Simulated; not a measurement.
## Single-point calculation of TaBr$_{6}$ (charge −1)

- system: TaBr$_{6}$, charge −1
- method: RKS PBE0-D4/def2-SVP

The geometry comes from this level: r2SCAN-D4/def2-SVPD. Figures and captions count atoms from 1; the log counts them from 0 in places.

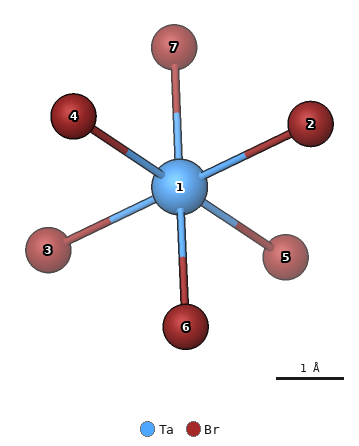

Fig. 1: The input geometry (ball-and-stick view, seen at a tilt; atoms are numbered from 1 in the order of the input). Sticks mark near contacts. Bond lengths as drawn: Br–Ta 2.55 Å.

### Summary

| quantity | value |
| --- | --- |
| outcome | converged |
| total energy | −421742.4780 eV |
| mean-field energy | −421742.0043 eV |
| dispersion energy | −0.4736 eV |
| SCF solution under orbital rotations | stable |
| HOMO | −3.97 eV |
| LUMO | 0.13 eV |
| largest force (length of the vector) | 0.277 eV/Å |
| hardware | 4 threads of Arm Neoverse V2, 23 GiB of memory available, shared host |
| wall time | 14 s (CPU time 52 s) |
| peak memory | 1 GiB |

### Input
```yaml
crystal:
  periodic: [false, false, false]
  atoms:
    - {symbol: Ta, position_ang: [0.000021, -0.000008, -0.000026]}
    - {symbol: Br, position_ang: [-0.017621, -0.007263, 2.552378]}
    - {symbol: Br, position_ang: [0.025771, 0.013718, -2.552309]}
    - {symbol: Br, position_ang: [2.552425, 0.005393, 0.019302]}
    - {symbol: Br, position_ang: [-2.552333, -0.011791, -0.022702]}
    - {symbol: Br, position_ang: [-0.012997, 2.552418, 0.011896]}
    - {symbol: Br, position_ang: [0.004734, -2.552477, -0.008539]}
basis:
  gaussian: {orbitals: def2-SVP, initial_orbitals: start.molden}
total_charge: -1
hamiltonian: {xc: pbe0, dispersion: d4}
scf: {omitted_lower_state_checks: [starts]}
output: {forces: true, orbitals: {seedname: orbitals}}
```

Launched with:
```bash
dft run in.yaml --threads 4 --pin off --events-out ev --progress --plain --max-ram 4787MiB
```

### Log
```
Functional definition: PBE0
  name "PBE0"
  cite "Adamo & Barone, J. Chem. Phys. 110, 6158 (1999) doi:10.1063/1.478522"
  cite "Perdew, Burke & Ernzerhof, Phys. Rev. Lett. 77, 3865 (1996) doi:10.1103/PhysRevLett.77.3865"
  parent pbe
  parameter a = 0.25
  parameter kappa = 0.804
  parameter beta = 0.06672455060314922
  exchange = (1 - a)*pbe_x(kappa = kappa, mu = beta*pi^2/3) + a*exact_x
  correlation = pbe_c(beta = beta)
these checks for a lower state are left out or cut short: starts
2135 factors; integrals over basis functions are off by at most 7.8e-4 eV
mean field evaluation 1: about -421741.7862 eV, gradient 3.1e1 eV
mean field evaluation 2: about -421741.9376 eV, gradient 4.3e-1 eV
mean field evaluation 4: about -421742.0043 eV, gradient 1.4e-3 eV
mean field -421742.00430455 eV, -15498.7327911942 hartree, gradient 1.5e-5 eV, S^2 0.000000; 0 other end points of the search recorded, 0 dependent functions left out
the calculation of the forces begins
reference -421742.00434557 eV, -15498.7327927020 hartree; 112, 112 occupied and 112, 112 virtual orbitals, 2135 factors
Total energy: -421742.47797527 eV, -15498.7501982722 hartree
Atom 0 at     0.000021    -0.000008    -0.000026 Å, force    -0.000118     0.000032     0.000291 eV/Å
Atom 1 at    -0.017621    -0.007263     2.552378 Å, force    -0.000050    -0.001477    -0.276392 eV/Å
Atom 2 at     0.025771     0.013718    -2.552309 Å, force    -0.007195    -0.004367     0.276224 eV/Å
Atom 3 at     2.552425     0.005393     0.019302 Å, force    -0.276554     0.002187     0.000446 eV/Å
Atom 4 at    -2.552333    -0.011791    -0.022702 Å, force     0.276378     0.003534     0.002543 eV/Å
Atom 5 at    -0.012997     2.552418     0.011896 Å, force     0.004989    -0.276474    -0.002356 eV/Å
Atom 6 at     0.004734    -2.552477    -0.008539 Å, force     0.002550     0.276564    -0.000756 eV/Å
Dipole moment:     0.000024    -0.000007    -0.000062 e Å
Checks for a lower state left out: starts
```

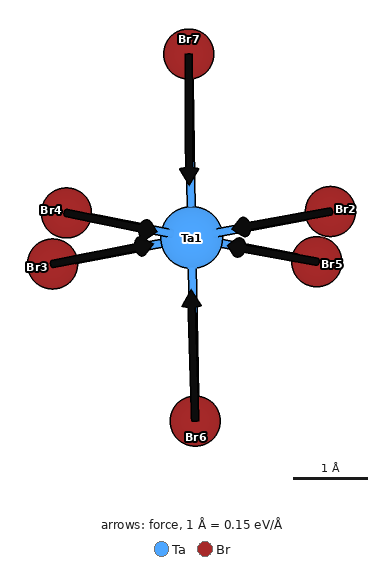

Fig. 2: Forces on the atoms as black arrows (ball-and-stick view, seen on its broad side; atoms are numbered from 1 in the order of the input). The largest act on all 6 Br atoms (0.28 eV/Å). The geometry is not a stationary point of this energy.

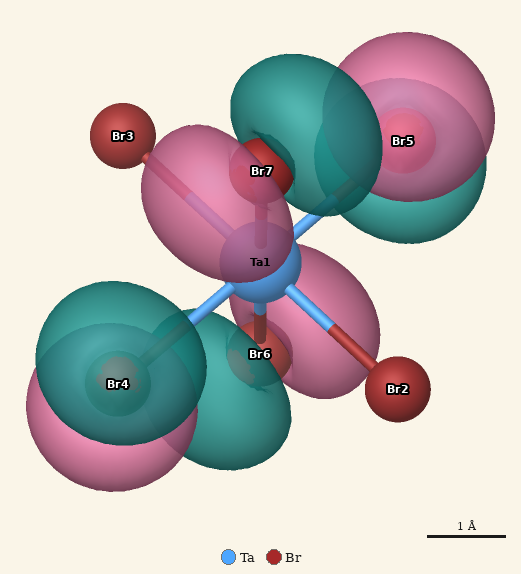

Fig. 3: The HOMO at ±0.08 Å⁻³ᐟ² (teal and pink are the two phases), seen from the side. Its energy is −3.97 eV.

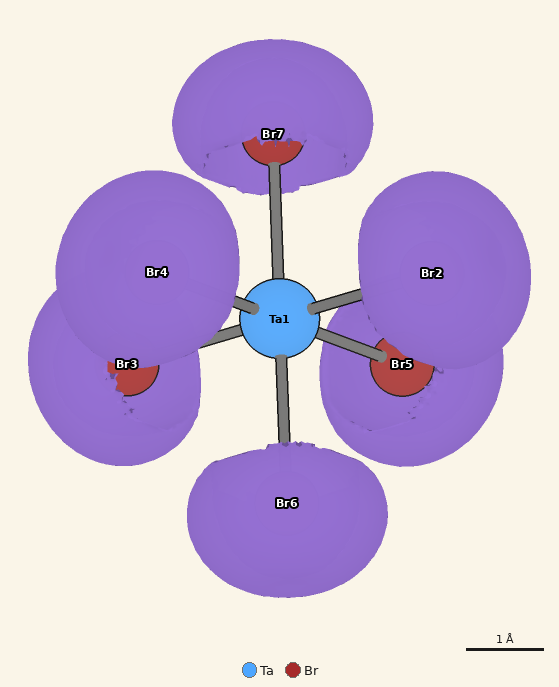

Fig. 4: Isosurface of the ELF at 0.8 (purple), seen face on. Only the valence region is drawn (cores and ρ < 0.01 e/Å³ removed). Profiles from the grid: Ta–Br (2.55 Å): the ELF peaks at about 0.80 in the valence shell of Br, 1.0 Å from its nucleus, and is about 0.45 at the midpoint.

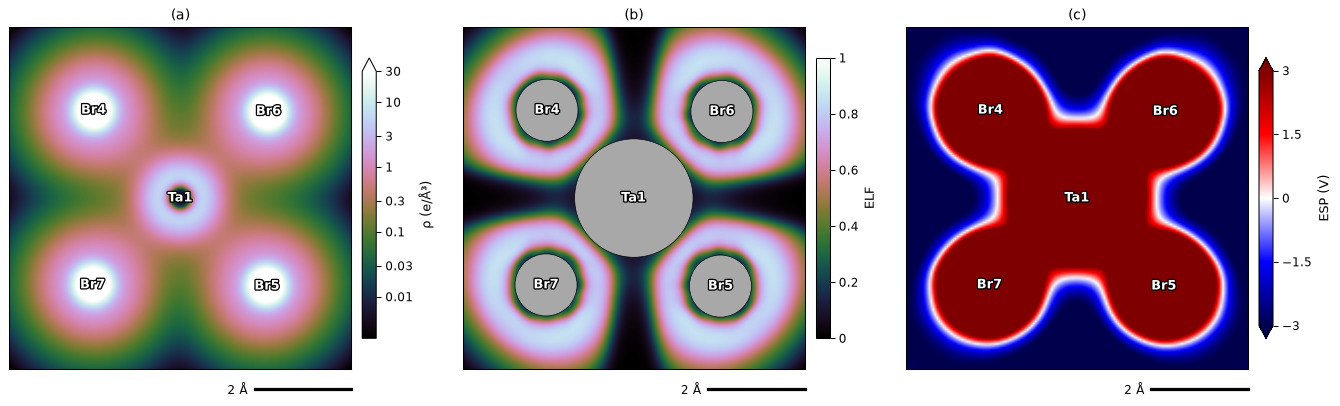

Fig. 5: (a) electron density; (b) electron localisation function; (c) molecular electrostatic potential on the plane of atoms Br4, Ta1 and Br7. Grey discs, where drawn, cover atomic cores. Atoms in the plane: Ta and Br. Ta–Br (2.55 Å): ρ is about 0.5 e/Å³ halfway; the ELF peaks at about 0.80 in the valence shell of Br, 1.0 Å from its nucleus, and is about 0.45 at the midpoint.
